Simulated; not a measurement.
The system is GdGa3Cu, space group I4mm.

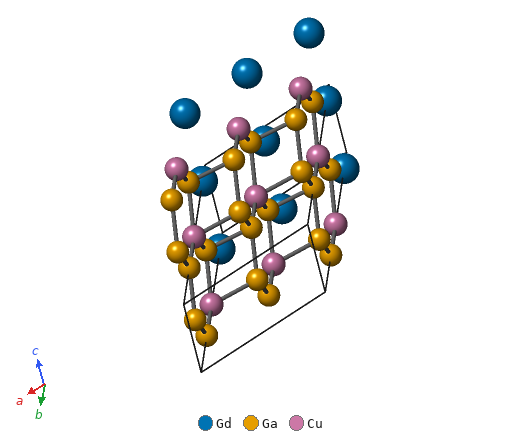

The structure (gadolinium blue, gallium orange, copper pink). 1×1×2 cells are drawn. Some periodic images of atoms are drawn too.

```xyz
10
Lattice="-4.1190 4.1190 10.5327 0.0000 0.0000 10.5327 0.0000 4.1190 0.0000" Properties=species:S:1:pos:R:3 pbc="T T T"
Gd    0.0000    0.0000    1.2227
Gd   -2.0595    2.0595    6.4891
Ga    0.0000    2.0595    3.8578
Ga   -2.0595    4.1190    9.1242
Ga   -2.0595    4.1190   14.3905
Ga    0.0000    2.0595    9.1242
Ga    0.0000    0.0000    7.7510
Ga   -2.0595    2.0595   13.0174
Cu    0.0000    0.0000    5.4149
Cu   -2.0595    2.0595   10.6812
```

Computed with an electronic-structure code: LDA with U = 6 eV on Gd f; plane-wave spin-polarised DFT, collinear, default PAW files, self-consistent single point. Run with cutoff 420 eV, 7×14×14 k-mesh, Fermi-Dirac occupations, smearing width 0.1 eV, search for lower states off, initial order antiferro q=(1/2,1/2,1/2) +-, supercell matrix ([2, 0, 0], [1, 1, 0], [1, 0, 1]), start orbitals atoms, PAW set soft 2, starting moments 7 -7 0 0 0 0 0 0 0 0 μB. Functional: LDA with U = 6 eV on Gd f. The cell is a database entry; whether it is the phase that this substance takes at low temperature was not checked, so the results belong to this structure alone. The program's own search for lower states was off in the run that this rests on. The 4f shell is half filled, so it carries no orbital moment to first order.

Question: Give the site moment at this level of theory.

By Hund's rule a half-filled 4f shell holds seven parallel spins, so Gd carries about 7 μB. Opposed moments of equal size cancel, so the cell has no net moment. Symmetry leaves 4 kinds of site among the 10 atoms, and equivalent atoms carry values of equal size. Of the site moment by atom, the largest in size is 7.11 μB, on Gd1.

Site moment by atom:

```tsv
atom	site moment (μB)
Gd1	7.11
Gd2	-7.11
Ga3	0.00
Ga4	0.00
Ga5	0.00
Ga6	0.00
Ga7	0.00
Ga8	0.00
Cu9	0.00
Cu10	0.00
```

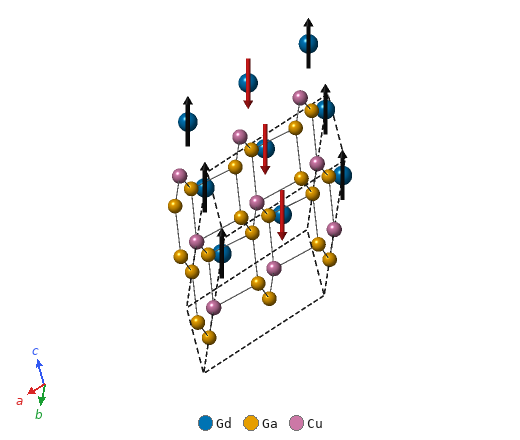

Site moment as arrows, the longest 7.11 μB. Up and down stand for the sign. Arrows give size and sign along the axis of quantisation, drawn up and down the page. The two directions have two colours. 1×1×2 cells are drawn.

Measured cost: 1.9 min on 4 threads of Intel Xeon Platinum 8559C (Emerald Rapids), shared host (SCF, LDA+U, spin-polarised, GdGa3Cu, 10 atoms, k-mesh 7×14×14, cutoff 420 eV).

[Logs and program files are shortened in this print: banners, set-up blocks, solver, clock and traceback lines can be left out without a mark of their own.]

[Logs are printed without paths, hosts, clocks, repeated set-up lines and the standing remarks that a program may print on its own settings, such as how far it seeks lower states.]

[Hosts, paths, dates, database ids (printed as entryN), source tags and the programs' standing remarks are cut or masked in the printed files.]

[Where a cell is said to come from a database of computed structures, the database is the Materials Project.]
